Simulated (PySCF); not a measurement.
# CH3N (methanimine): wB97X/cc-pVTZ

Aim: the energy change on altering one bond length of CH3N (methanimine) at wB97X/cc-pVTZ, from 2 runs. 

The results are computed with PySCF 2.14.0.

2 further runs of the same task are left out: 2 set aside as unsound or not needed.

**The experiment to reproduce.**

From NIST CCCBDB, for the gas: dipole moment 2 D.

The runs below are set against these values where they give the same quantity.

### 1 The structure to begin with

The species is CH3N (5 atoms), meant as a singlet with charge 0. As SMILES, `C=N`. The coordinates come from a PBE0-D4/def2-TZVP relaxation.

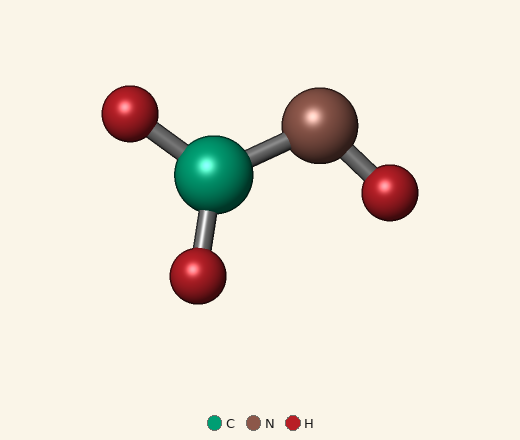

Viewed from a chosen angle; carbon teal, nitrogen brown, hydrogen red.

### 2 The energy at wB97X/cc-pVTZ

Input file run.py:

```python
from pyscf import gto, dft

system = gto.M(
    atom=[
    ('C', (-0.037200, -0.386500, 0.038000)),
    ('N', (0.623200, 0.654300, -0.225900)),
    ('H', (-1.090200, -0.400600, 0.342700)),
    ('H', (0.457500, -1.356900, -0.036200)),
    ('H', (0.046700, 1.489800, -0.118600)),
],
    basis='cc-pvtz',
    spin=0,
    verbose=3,
    charge=0,
    max_memory=1860,
)

mf = dft.RKS(system, xc='wb97x')
mf.conv_tol = 1e-10
mf.grids.level = 5
mf.kernel()
if not mf.converged:
    mf = mf.newton().run(mf.mo_coeff, mf.mo_occ)

etot = mf.e_tot
print('E(%s) = %.9f' % ('WB97X', etot))
```

Command:

```console
$ OMP_NUM_THREADS=1 python run.py
```

The log of the run:

```text
converged SCF energy = -94.6349189643715
E(WB97X) = -94.634918964
```

Wall time 13 s (1 thread of Intel Xeon Platinum 8488C (Sapphire Rapids), shared host); peak memory 0.5 GiB.

### 3 The distorted shape

Input file run.py:

```python
from pyscf import gto, dft

molecule = gto.M(
    atom='''
C     -0.444651    -1.320363     0.221402
N      1.177677     1.236448    -0.426889
H     -2.434532    -1.347008     0.797202
H      0.490197    -3.154153     0.081185
H      0.088250     2.815314    -0.224122
''',
    basis='cc-pvtz',
    unit='bohr',
    max_memory=1860,
    verbose=3,
)

mf = dft.RKS(molecule)
mf.xc = 'wb97x'
mf.conv_tol = 1e-10
mf.grids.level = 5
mf.kernel()
if not mf.converged:
    mf = mf.newton().run(mf.mo_coeff, mf.mo_occ)

e_final = mf.e_tot
print('E(%s) = %.9f' % ('WB97X', e_final))
```

Command:

```console
$ OMP_NUM_THREADS=1 python run.py
```

The log of the run:

```text
converged SCF energy = -94.532496514161
E(WB97X) = -94.532496514
```

It took 14 s on 1 thread of Intel Xeon Platinum 8488C (Sapphire Rapids), shared host; peak memory 0.5 GiB.

### 4 Summary of results

At wB97X/cc-pVTZ:

```
                                                         quantity         value
                                        first shape: total energy  -94.63492 Eh
                                       first shape: dipole moment        2.01 D
                                         first shape: HOMO energy     -10.22 eV
                                         first shape: LUMO energy       2.07 eV
                                       first shape: HOMO–LUMO gap      12.29 eV
                                    distorted shape: total energy  -94.53250 Eh
                                   distorted shape: dipole moment        2.38 D
                                     distorted shape: HOMO energy     -10.16 eV
                                     distorted shape: LUMO energy      -0.11 eV
                                   distorted shape: HOMO–LUMO gap      10.05 eV
energy change with the C1–N2 bond stretched from 1.261 to 1.639 Å      2.787 eV
```

With the C1–N2 bond stretched from 1.261 to 1.639 Å the energy rises by 2.79 eV (64 kcal/mol). The first shape isn't relaxed at this level, so the change isn't measured from a minimum. Mulliken charges (first shape) run from -0.24 on N2 to +0.15 on H5. The measured dipole moment is 2.00 D (NIST CCCBDB); the computed value is 0.01 D (0.6 %) too high. Mulliken charges (distorted shape) run from -0.31 on N2 to +0.16 on H5; they depend strongly on the basis.
